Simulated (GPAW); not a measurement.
# LiMoO2 (R-3m): the Mo L₃ absorption edge, part 2 of 3

How does the Mo L₃ edge of LiMoO2 (R-3m) move when the bonds are compressed or stretched?

GPAW 26.7.0; X-ray absorption from dipole matrix elements to empty bands, plane-wave PAW LDA.

So far. Step 2 (Ground state of the crystal): The mesh shows no gap, so the system is treated as a metal and the core electron is put at the Fermi level (neutral cell).

## Step 4: Spectrum with XCH, Mo atom 1

The holes are 5.5 Å apart. In GPAW the data set carries the hole's charge, so charge=0 means a charged cell and charge=-1 a neutral one. The excited electron is kept in the cell, where it fills the lowest empty states and screens the hole. After the field has converged, empty bands are computed with the density fixed and the dipole matrix elements are summed.

The absorber has 6 O at 2.12 Å (distorted octahedral, site symmetry -3m).

xas.py reads:

```python
import numpy as np
from ase import Atoms
from ase.parallel import parprint, paropen
from gpaw import GPAW, PW, FermiDirac, Mixer, MixerDif, setup_paths
from gpaw.test import gen
setup_paths.insert(0, '.')
gen('Mo', name='fch2p', xcname='LDA', corehole=(2, 1, 1), write_xml=True)
from gpaw.mpi import world
world.barrier()

atoms = Atoms('Mo4O8Li4',
    cell=[[5.53854032, 0, 0],
     [2.76927016, -4.79651661, 0],
     [2.76927016, 1.59883887, -5.34983415]],
    scaled_positions=[[0, 0, 0],
     [0, 0.5, 0],
     [0.5, 0, 0],
     [0.5, 0.5, 0],
     [0.50721358, 0.24639321, 0.73917963],
     [0.50721358, 0.74639321, 0.73917963],
     [0.00721358, 0.24639321, 0.73917963],
     [0.00721358, 0.74639321, 0.73917963],
     [0.49278642, 0.75360679, 0.26082037],
     [0.49278642, 0.25360679, 0.26082037],
     [0.99278642, 0.75360679, 0.26082037],
     [0.99278642, 0.25360679, 0.26082037],
     [0, 0.5, 0.5],
     [0, 0, 0.5],
     [0.5, 0.5, 0.5],
     [0.5, 0, 0.5]],
    pbc=True)
atoms.calc = calc = GPAW(legacy_gpaw=True, mode=PW(500), xc='LDA', setups={0: 'fch2p'},
    kpts={'size': (5, 5, 5), 'gamma': True}, occupations=FermiDirac(0.1),
    charge=-1, mixer=Mixer(0.1, 5, 50), maxiter=150,
    convergence={'density': 0.0001}, txt='scf.txt')
energy = atoms.get_potential_energy() + calc.get_reference_energy()
ef = calc.get_fermi_level()
out = dict(energy=energy, fermi=ef, forces=atoms.get_forces().tolist())
parprint(f'all-electron energy {energy:.4f} eV, Fermi level {ef:.4f} eV')
ev = np.array([[calc.get_eigenvalues(k, s) for k in range(len(calc.get_ibz_k_points()))] for s in range(calc.get_number_of_spins())])
out['homo'], out['lumo'], out['counts'] = ev[ev < ef].max(), ev[ev > ef].min(), sorted(set((ev < ef).sum((0, 2)).tolist()))
out['filled'] = (ev[:, 0] < ef).sum(1).tolist()

from ase.units import Ha
from gpaw.xas import dipole_matrix_elements
nb = int(calc.get_number_of_electrons() / 2) + 108
top, nb = nb, nb + 8 + nb // 12
nscf = calc.fixed_density(kpts={'size': (5, 5, 5), 'gamma': True}, nbands=nb,
    convergence={'bands': top, 'eigenstates': 1e-5}, maxiter=60, txt='nscf.txt')
cell = atoms.cell.array
ops = [cell.T @ U.T @ np.linalg.inv(cell.T) for U in nscf.wfs.kd.symmetry.op_scc]
E = np.arange(-6, 34, 0.1)
fwhm = np.interp(E, [4, 25], [1.78, 3.5])
Y, X, zero, highest = 0, 0, 1e9, 1e9
for spin in range(nscf.get_number_of_spins()):
    wfs = nscf.wfs
    A = dipole_matrix_elements(wfs.setups[0])
    eps = np.zeros((wfs.kd.nibzkpts, nb))
    d = np.zeros((3, A.shape[1], wfs.kd.nibzkpts, nb), complex)
    for kpt in wfs.kpt_u:
        if kpt.s == spin and 0 in kpt.P_ani:
            eps[kpt.k] = kpt.eps_n * Ha
            d[:, :, kpt.k] = (kpt.weight * wfs.nspins / 2) ** 0.5 * np.inner(A, kpt.P_ani[0])
    world.sum(eps)
    world.sum(d)
    T = np.einsum('amkn,bmkn->abkn', d, d.conj()).real
    T = sum(np.einsum('ai,ijkn,bj->abkn', R, T, R) for R in ops) / len(ops)
    empty = eps > ef
    zero, highest = min(zero, eps[empty].min()), min(highest, eps[:, top - 1].min())
    lines = [(eps, T, empty)] if spin == 0 else lines + [(eps, T, empty)]
for eps, T, empty in lines:
    f = np.einsum('aakn->akn', T).reshape(3, -1)
    x = eps.ravel() - zero
    w = np.interp(x, E, fwhm) / 2.35482
    g = np.exp(-0.5 * ((E[:, None] - x) / w) ** 2) / (w * (2 * np.pi) ** 0.5)
    Y = Y + (f * empty.ravel()) @ g.T
    X = X + (f * ~empty.ravel()) @ g.T
out.update(E=E.round(2).tolist(), xas=Y.tolist(), xes=X.tolist(), zero=zero, valid=highest - zero, nk=len(eps), nb=nb)
for i in range(0, len(E), 10):
    parprint(f'{E[i]:7.2f}', *(f'{v:10.3e}' for v in Y[:, i]))
import json
with paropen('out.json', 'w') as f:
    json.dump(out, f)
```

On the command line:

```sh
OMP_NUM_THREADS=1 mpirun -n 2 gpaw python xas.py
```

Numbers of over 12 decimals in the logs are rounded to 6 here.

Output:

```text
Input parameters:
  charge: -1
  convergence: {density: 0.0001}
  kpts: {gamma: True,
         size: (5, 5, 5)}
  maxiter: 150
  mixer: {backend: pulay,
          beta: 0.1,
          method: separate,
          nmaxold: 5,
          weight: 50}
  mode: {ecut: 500.0,
         name: pw}
  occupations: {fixmagmom: False,
                name: fermi-dirac,
                width: 0.1}
  setups: {0: fch2p}

Initialize ...

[... PAW data sets ...]

Reference energy: -454547.023940  # eV

Spin-paired calculation

[... convergence settings ...]
Symmetries present (total): 4
  [... symmetry matrices ...]

125 k-points: 5 x 5 x 5 Monkhorst-Pack grid
39 k-points in the irreducible part of the Brillouin zone
       k-points in crystal coordinates                weights
   0:     0.00000000    0.00000000    0.00000000          1/125
   1:     0.00000000    0.00000000    0.20000000          2/125
   2:     0.00000000    0.00000000    0.40000000          2/125
   3:     0.00000000    0.20000000   -0.40000000          2/125
   4:     0.00000000    0.20000000   -0.20000000          2/125
   5:     0.00000000    0.20000000    0.00000000          2/125
   6:     0.00000000    0.20000000    0.20000000          2/125
   7:     0.00000000    0.20000000    0.40000000          2/125
   8:     0.00000000    0.40000000   -0.40000000          2/125
   9:     0.00000000    0.40000000   -0.20000000          2/125
          ...
  38:     0.40000000    0.40000000    0.40000000          4/125

Wave functions: Plane wave expansion
  Cutoff energy: 500.000 eV
  Number of coefficients (min, max): 3592, 3626
  Pulay-stress correction: 0.000000 eV/Ang^3 (de/decut=0.000000)
  Using FFTW library
  Wavefunction extrapolation:
    Improved wavefunction reuse through dual PAW basis

Occupation numbers: Fermi-Dirac:
  width: 0.1000  # eV

Eigensolver
   Davidson(niter=2)

Densities:
  Coarse grid: 35*35*35 grid
  Fine grid: 70*70*70 grid
  Total Charge: 0.000000

Density mixing:
  Method: separate
  Backend: pulay
  Linear mixing parameter: 0.1
  old densities: 5
  Width of damping distribution: 1.1
  Damping of long wavelength oscillations: 50

[... Hamiltonian set-up ...]
Number of atoms: 16
Number of atomic orbitals: 100
Number of bands in calculation: 70
Number of valence electrons: 109
Bands to converge: occupied

... initialized

Initializing position-dependent things.

Density initialized from atomic densities
Creating initial wave functions:
  70 bands from LCAO basis set

         Mo     Mo

           Mo     Mo
             Li    OLi   O
                     O     O
               Li     Li

                  O      O

Atomic positions and initial magnetic moments

Positions:
   0 Mo     0.000000    0.000000    0.000000    ( 0.0000,  0.0000,  0.0000)
   1 Mo     1.384635   -2.398258    0.000000    ( 0.0000,  0.0000,  0.0000)
   2 Mo     2.769270    0.000000    0.000000    ( 0.0000,  0.0000,  0.0000)
   3 Mo     4.153905   -2.398258    0.000000    ( 0.0000,  0.0000,  0.0000)
   4 O      5.538540   -0.000000   -3.954488    ( 0.0000,  0.0000,  0.0000)
   5 O      6.923175   -2.398258   -3.954488    ( 0.0000,  0.0000,  0.0000)
   6 O      2.769270   -0.000000   -3.954488    ( 0.0000,  0.0000,  0.0000)
[...]
13 Li     1.384635    0.799419   -2.674917    ( 0.0000,  0.0000,  0.0000)
  14 Li     5.538540   -1.598839   -2.674917    ( 0.0000,  0.0000,  0.0000)
  15 Li     4.153905    0.799419   -2.674917    ( 0.0000,  0.0000,  0.0000)

Unit cell:
           periodic     x           y           z      points  spacing
  1. axis:    yes    5.538540    0.000000    0.000000    35     0.1176
  2. axis:    yes    2.769270   -4.796517    0.000000    35     0.1313
  3. axis:    yes    2.769270    1.598839   -5.349834    35     0.1529

  Lengths:   5.538540   5.538540   6.232645
  Angles:   90.000000  63.620352  60.000000

Effective grid spacing dv^(1/3) = 0.1491

iter:   1  -159.577619
iter:   2  -148.497654   -0.55  -1.03
iter:   3  -142.811272   -0.56  -1.18
iter:   4  -142.503009   -1.40  -1.41
iter:   5  -142.177696   -1.67  -1.49
iter:   6  -142.128194   -2.48  -2.00
iter:   7  -142.150496c  -2.40  -2.17
iter:   8  -142.093287   -3.07  -2.23
iter:   9  -142.095409   -3.55  -3.08
iter:  10  -142.092914c  -4.17  -2.94
iter:  11  -142.092887c  -5.67  -3.85
iter:  12  -142.092848c  -6.47  -3.91
iter:  13  -142.092856c  -6.57  -4.12c
iter:  14  -142.092847c  -7.17  -4.29c
iter:  15  -142.092843c  -7.68c -4.58c

Converged after 15 iterations.

Dipole moment: (-0.000000, 0.000000, 0.000000) |e|*Ang

Energy contributions relative to reference atoms: (reference = -454547.023940)

Kinetic:        +14.335531
Potential:      -32.604723
External:        +0.000000
XC:            -121.779856
Entropy (-ST):   -0.144586
Local:           -1.971502
SIC:             +0.000000
--------------------------
Free energy:   -142.165135
Extrapolated:  -142.092843

Showing only first 2 kpts
 Kpt  Band  Eigenvalues  Occupancy
  0    52      8.64226    1.99937
  0    53      8.64284    1.99937
  0    54     11.46421    0.00000
  0    55     11.55635    0.00000

  1    52      8.65417    1.99929
  1    53      8.65477    1.99929
  1    54     11.47472    0.00000
[...]
Fermi level: 9.44850

No gap
No difference between direct/indirect transitions

Forces in eV/Ang:
  0 Mo    0.00000    0.00000    0.00000
  1 Mo    0.00000    0.00000    0.00000
  2 Mo    0.00000    0.00000    0.00000
  3 Mo   -0.00000    0.00000    0.00000
  4 O     0.00000    0.00010   -0.86836
  5 O     0.03159    0.01872   -0.93448
  6 O     0.00000   -0.03662   -0.93328
[...]
13 Li    0.00000    0.00000    0.00000
 14 Li    0.00000    0.00000    0.00000
 15 Li    0.00000    0.00000    0.00000
Scalar-relativistic atomic LDA calculation for Mo (Molybdenum, Z=42)
Core hole in 2p state (2p occupation: 5.0)
750 radial gridpoints.
|------------------------------------------------|
|------------------------------------------------|
[... the atom generator's iteration count ...]

Energy contributions:
-------------------------
Kinetic:    +4069.939511
XC:          -114.986786
Potential:  -7904.251192
-------------------------
Total:      -3949.298467

state      eigenvalue         ekin         rmax
-----------------------------------------------
1s^2.0 :  -732.879458   922.442030        0.023
2s^2.0 :  -106.290244   189.651213        0.129
2p^5.0 :   -95.939490   182.814278        0.103
3s^2.0 :   -18.826083    51.152366        0.379
3p^6.0 :   -15.320829    47.719753        0.370
3d^10.0:    -9.563838    43.120998        0.311
4s^2.0 :    -2.902441    12.067156        0.960
4p^6.0 :    -1.920775     9.911429        1.029
4d^5.0 :    -0.535218     5.316639        1.263
5s^1.0 :    -0.422161     1.662325        2.644
5p^0.0 :    -0.258040     1.062298        3.253
-----------------------------------------------
(units: Bohr and Hartree)

Generating PAW setup
Kinetic energy of the core from tauc = 4036.610472
Cutoffs:
rc(s)=2.340
rc(p)=2.450
rc(d)=2.450
rc(vbar)=2.340
rc(comp)=2.270
rc(nct)=2.450

Kinetic energy of the core states: 3958.091103
Charge: 1.0
Core electrons: 27.0
Valence electrons: 14.0
Pseudo-core charge: 0.000160
Shape function alpha=1.941
Pseudo-electron charge 6.140063
state    eigenvalue         norm
--------------------------------
4s(2) :    -2.902441     0.422814
5s(1) :    -0.422161     0.980556
4p(6) :    -1.920775     0.275464
5p(0) :    -0.258040     0.974464
4d(5) :    -0.535218     0.532187
*d    :     0.464782
--------------------------------

Diagonalizing with gridspacing h=0.050

state   all-electron     PAW
-------------------------------
4s:      -2.902441    -2.903099
4p:      -1.920775    -1.922004
4d:      -0.535218    -0.537058
*f:                   -0.026104
-------------------------------
<dir> UserWarning: Initial realspace grid (30,30,35) inconsistent with symmetries.
  warnings.warn(
<dir> UserWarning: Using symmetrized grid: (35,35,35).

  warnings.warn('Using symmetrized grid: ({},{},{}).\n'.format(*N_c))
<dir> UserWarning: Initial realspace grid (30,30,35) inconsistent with symmetries.
  warnings.warn(
<dir> UserWarning: Using symmetrized grid: (35,35,35).

  warnings.warn('Using symmetrized grid: ({},{},{}).\n'.format(*N_c))
all-electron energy -454689.1168 eV, Fermi level 9.4485 eV
[...]
31.00  7.444e-06  7.444e-06  8.296e-06
  32.00  6.686e-06  6.686e-06  7.239e-06
  33.00  6.313e-06  6.313e-06  6.754e-06
```

Wall time 9.2 min (2 MPI ranks of Arm Neoverse V2, shared host); peak memory 0.79 GiB.

The Mo L₃ spectrum, Mo atom 1, excited-electron core hole (neutral cell) (energy from the lowest empty level; intensity scaled to a mean of 1 over the first 20 eV; polarised curves are means over the symmetry-equivalent atoms):

| E (eV) | isotropic | ε ⊥ c | ε ∥ c |
| --- | --- | --- | --- |
| -2.0 | 0.00 | 0.00 | 0.00 |
| -0.5 | 0.20 | 0.20 | 0.19 |
| 1.0 | 3.68 | 3.53 | 3.98 |
| 2.5 | 5.52 | 5.18 | 6.21 |
| 4.0 | 0.55 | 0.54 | 0.59 |
| 5.5 | 0.11 | 0.13 | 0.07 |
| 7.0 | 0.20 | 0.25 | 0.10 |
| 8.5 | 0.23 | 0.28 | 0.12 |
| 10.0 | 0.27 | 0.31 | 0.18 |
| 11.5 | 0.29 | 0.31 | 0.25 |
| 13.0 | 0.44 | 0.44 | 0.42 |
| 14.5 | 0.58 | 0.65 | 0.43 |
| 16.0 | 0.53 | 0.61 | 0.37 |
| 17.5 | 0.37 | 0.40 | 0.32 |
| 19.0 | 0.36 | 0.35 | 0.40 |
| 20.5 | 0.42 | 0.39 | 0.50 |
| 22.0 | 0.44 | 0.43 | 0.47 |
| 23.5 | 0.45 | 0.48 | 0.41 |
| 25.0 | 0.50 | 0.52 | 0.46 |
| 26.5 | 0.57 | 0.57 | 0.56 |
| 28.0 | 0.62 | 0.62 | 0.64 |
| 29.5 | 0.61 | 0.59 | 0.65 |
| 31.0 | 0.53 | 0.51 | 0.56 |

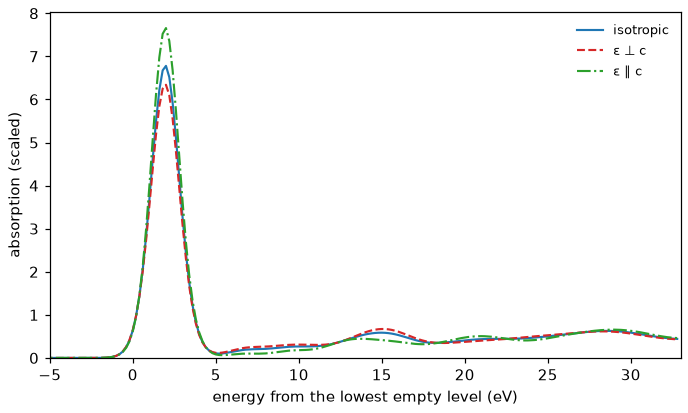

The Mo L₃ edge, Mo atom 1, excited-electron core hole (neutral cell): main maxima at 2.0, 15.0 and 28.6 eV.

Main maxima below 30 eV (height): 2.0 eV (6.78), 15.0 eV (0.59) and 28.6 eV (0.63). At an L edge the dipole rule selects empty d (and weakly s) states on the absorber, and the strong line at the onset measures the empty part of its d band.

The energy difference (zero at 2546 eV) isn't read as a photon energy: for so heavy an absorber the terms left out (core spin–orbit splitting, the hole's spin, the functional's error) amount to tens of eV or more.

## Step 5: Supercell without a hole, the energy reference

The cell changes for the next run, so it gets a reference energy of its own.

The cell differs from the one that the last finished run ended in (a 5.539 → 5.483 Å, b 5.539 → 5.483 Å, c 6.233 → 6.170 Å).

scf.py reads:

```python
import numpy as np
from ase import Atoms
from ase.parallel import parprint, paropen
from gpaw import GPAW, PW, FermiDirac, Mixer, MixerDif, setup_paths
from gpaw.test import gen
setup_paths.insert(0, '.')
gen('Mo', name='nch2p', xcname='LDA', corehole=(2, 1, 0), write_xml=True)
from gpaw.mpi import world
world.barrier()

atoms = Atoms('Mo4O8Li4',
    cell=[[5.48259164, 0, 0],
     [2.74129582, -4.74806364, 0],
     [2.74129582, 1.58268788, -5.29579173]],
    scaled_positions=[[0, 0, 0],
     [0, 0.5, 0],
     [0.5, 0, 0],
     [0.5, 0.5, 0],
     [0.50721358, 0.24639321, 0.73917963],
     [0.50721358, 0.74639321, 0.73917963],
     [0.00721358, 0.24639321, 0.73917963],
     [0.00721358, 0.74639321, 0.73917963],
     [0.49278642, 0.75360679, 0.26082037],
     [0.49278642, 0.25360679, 0.26082037],
     [0.99278642, 0.75360679, 0.26082037],
     [0.99278642, 0.25360679, 0.26082037],
     [0, 0.5, 0.5],
     [0, 0, 0.5],
     [0.5, 0.5, 0.5],
     [0.5, 0, 0.5]],
    pbc=True)
atoms.calc = calc = GPAW(legacy_gpaw=True, mode=PW(500), xc='LDA', setups={0: 'nch2p'},
    kpts={'size': (5, 5, 5), 'gamma': True}, occupations=FermiDirac(0.1),
    charge=0, mixer=Mixer(0.1, 5, 50), maxiter=150,
    convergence={'density': 0.0001}, txt='scf.txt')
energy = atoms.get_potential_energy() + calc.get_reference_energy()
ef = calc.get_fermi_level()
out = dict(energy=energy, fermi=ef, forces=atoms.get_forces().tolist())
parprint(f'all-electron energy {energy:.4f} eV, Fermi level {ef:.4f} eV')
ev = np.array([[calc.get_eigenvalues(k, s) for k in range(len(calc.get_ibz_k_points()))] for s in range(calc.get_number_of_spins())])
out['homo'], out['lumo'], out['counts'] = ev[ev < ef].max(), ev[ev > ef].min(), sorted(set((ev < ef).sum((0, 2)).tolist()))
out['filled'] = (ev[:, 0] < ef).sum(1).tolist()
import json
with paropen('out.json', 'w') as f:
    json.dump(out, f)
```

On the command line:

```sh
OMP_NUM_THREADS=1 mpirun -n 2 gpaw python scf.py
```

Output:

```text
Input parameters:
  convergence: {density: 0.0001}
  kpts: {gamma: True,
         size: (5, 5, 5)}
  maxiter: 150
  mixer: {backend: pulay,
          beta: 0.1,
          method: separate,
          nmaxold: 5,
          weight: 50}
  mode: {ecut: 500.0,
         name: pw}
  occupations: {fixmagmom: False,
                name: fermi-dirac,
                width: 0.1}
  setups: {0: nch2p}

Initialize ...

[...]
<dir> UserWarning: Initial realspace grid (30,30,32) inconsistent with symmetries.
  warnings.warn(
<dir> UserWarning: Using symmetrized grid: (32,32,32).

  warnings.warn('Using symmetrized grid: ({},{},{}).\n'.format(*N_c))
<dir> UserWarning: Initial realspace grid (30,30,32) inconsistent with symmetries.
  warnings.warn(
<dir> UserWarning: Using symmetrized grid: (32,32,32).

  warnings.warn('Using symmetrized grid: ({},{},{}).\n'.format(*N_c))
all-electron energy -457235.5409 eV, Fermi level 10.0646 eV
[key lines of the parts left out:]
Converged after 17 iterations.
Dipole moment: (0.000000, 0.000000, 0.000000) |e|*Ang
Free energy:   -134.656173
Fermi level: 10.06459
```

It took 2.2 min on 2 MPI ranks; peak memory 0.42 GiB; 4.5 min of CPU time.

Reference energy: -457235.541 eV with the cores included.

## Step 6: Spectrum with XCH, Mo atom 1

Shorter bonds are expected to push antibonding states and scattering resonances up, and longer ones down; the cell is scaled to test that.

Changed against the first core-hole run: volume scale from 1 to 0.97.

xas.py, as its differences from that of step 4:

```diff
@@ -11,5 +11,5 @@
 atoms = Atoms('Mo4O8Li4',
-    cell=[[5.53854032, 0, 0],
-     [2.76927016, -4.79651661, 0],
-     [2.76927016, 1.59883887, -5.34983415]],
+    cell=[[5.48259164, 0, 0],
+     [2.74129582, -4.74806364, 0],
+     [2.74129582, 1.58268788, -5.29579173]],
     scaled_positions=[[0, 0, 0],
@@ -45,3 +45,3 @@
 from gpaw.xas import dipole_matrix_elements
-nb = int(calc.get_number_of_electrons() / 2) + 108
+nb = int(calc.get_number_of_electrons() / 2) + 105
 top, nb = nb, nb + 8 + nb // 12
```

On the command line:

```sh
OMP_NUM_THREADS=1 mpirun -n 2 gpaw python xas.py
```

Output:

```text
Input parameters:
  charge: -1
  convergence: {density: 0.0001}
  kpts: {gamma: True,
         size: (5, 5, 5)}
  maxiter: 150
  mixer: {backend: pulay,
          beta: 0.1,
          method: separate,
          nmaxold: 5,
          weight: 50}
  mode: {ecut: 500.0,
         name: pw}
  occupations: {fixmagmom: False,
                name: fermi-dirac,
                width: 0.1}
  setups: {0: fch2p}

Initialize ...

[...]
warnings.warn('Using symmetrized grid: ({},{},{}).\n'.format(*N_c))
<dir> UserWarning: Initial realspace grid (30,30,32) inconsistent with symmetries.
  warnings.warn(
<dir> UserWarning: Using symmetrized grid: (32,32,32).

  warnings.warn('Using symmetrized grid: ({},{},{}).\n'.format(*N_c))
all-electron energy -454689.3247 eV, Fermi level 9.8971 eV
[...]
32.00  6.947e-06  6.947e-06  7.647e-06
  33.00  6.312e-06  6.312e-06  6.725e-06
[key lines of the parts left out:]
Converged after 15 iterations.
Dipole moment: (0.000000, 0.000000, 0.000000) |e|*Ang
Free energy:   -142.370543
Fermi level: 9.89708
```

The job ended after 6 min (2 MPI ranks; peak memory 0.74 GiB; 12 min of CPU time).

| E (eV) | first run | this run |
| --- | --- | --- |
| -2.0 | 0.00 | 0.00 |
| -1.0 | 0.05 | 0.04 |
| 0.0 | 0.64 | 0.53 |
| 1.0 | 3.68 | 3.19 |
| 2.0 | 6.78 | 6.69 |
| 3.0 | 3.27 | 3.77 |
| 4.0 | 0.55 | 0.73 |
| 5.0 | 0.11 | 0.12 |
| 6.0 | 0.14 | 0.13 |
| 7.0 | 0.20 | 0.19 |
| 8.0 | 0.21 | 0.21 |
| 9.0 | 0.25 | 0.24 |
| 10.0 | 0.27 | 0.27 |
| 11.0 | 0.27 | 0.27 |
| 12.0 | 0.32 | 0.30 |
| 13.0 | 0.44 | 0.39 |
| 14.0 | 0.54 | 0.50 |
| 15.0 | 0.59 | 0.58 |
| 16.0 | 0.53 | 0.57 |
| 17.0 | 0.42 | 0.47 |
| 18.0 | 0.35 | 0.37 |
| 19.0 | 0.36 | 0.36 |
| 20.0 | 0.41 | 0.39 |
| 21.0 | 0.44 | 0.43 |
| 22.0 | 0.44 | 0.44 |
| 23.0 | 0.45 | 0.43 |
| 24.0 | 0.47 | 0.44 |
| 25.0 | 0.50 | 0.47 |
| 26.0 | 0.55 | 0.51 |
| 27.0 | 0.59 | 0.56 |
| 28.0 | 0.62 | 0.60 |
| 29.0 | 0.62 | 0.62 |
| 30.0 | 0.59 | 0.60 |
| 31.0 | 0.53 | 0.55 |
| 32.0 | 0.47 | 0.49 |

The scaled spectrum changes by 9 % r.m.s. The highest intensity below 24 eV stays at 2.0 eV.

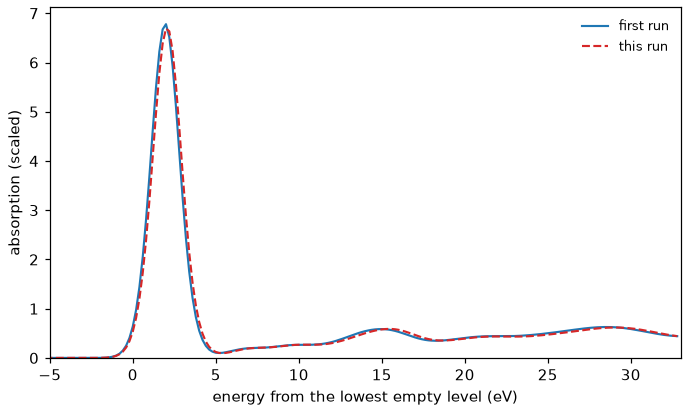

The effect of the change (volume scale from 1 to 0.97).

The photon energy of the zero moves by -0.05 eV.

[end of part 2 of 3]

[Banner, clock and machine lines of the logs are left out without a mark of their own.]

[Logs are printed without paths, hosts, clocks, repeated set-up lines and the standing remarks that a program may print on its own settings, such as how far it seeks lower states.]

[Hosts, paths, dates, database ids (printed as entryN), source tags and the programs' standing remarks are cut or masked in the printed files.]

[Lists of maxima count a maximum above −3 eV only where it reaches 4 % of the highest in the window and stands out from its surroundings by 2 % of it (1.5 % where it reaches 55 %); shoulders and weaker maxima are passed over, and of the rest the first, up to two pre-edge ones and the few strongest are named.]
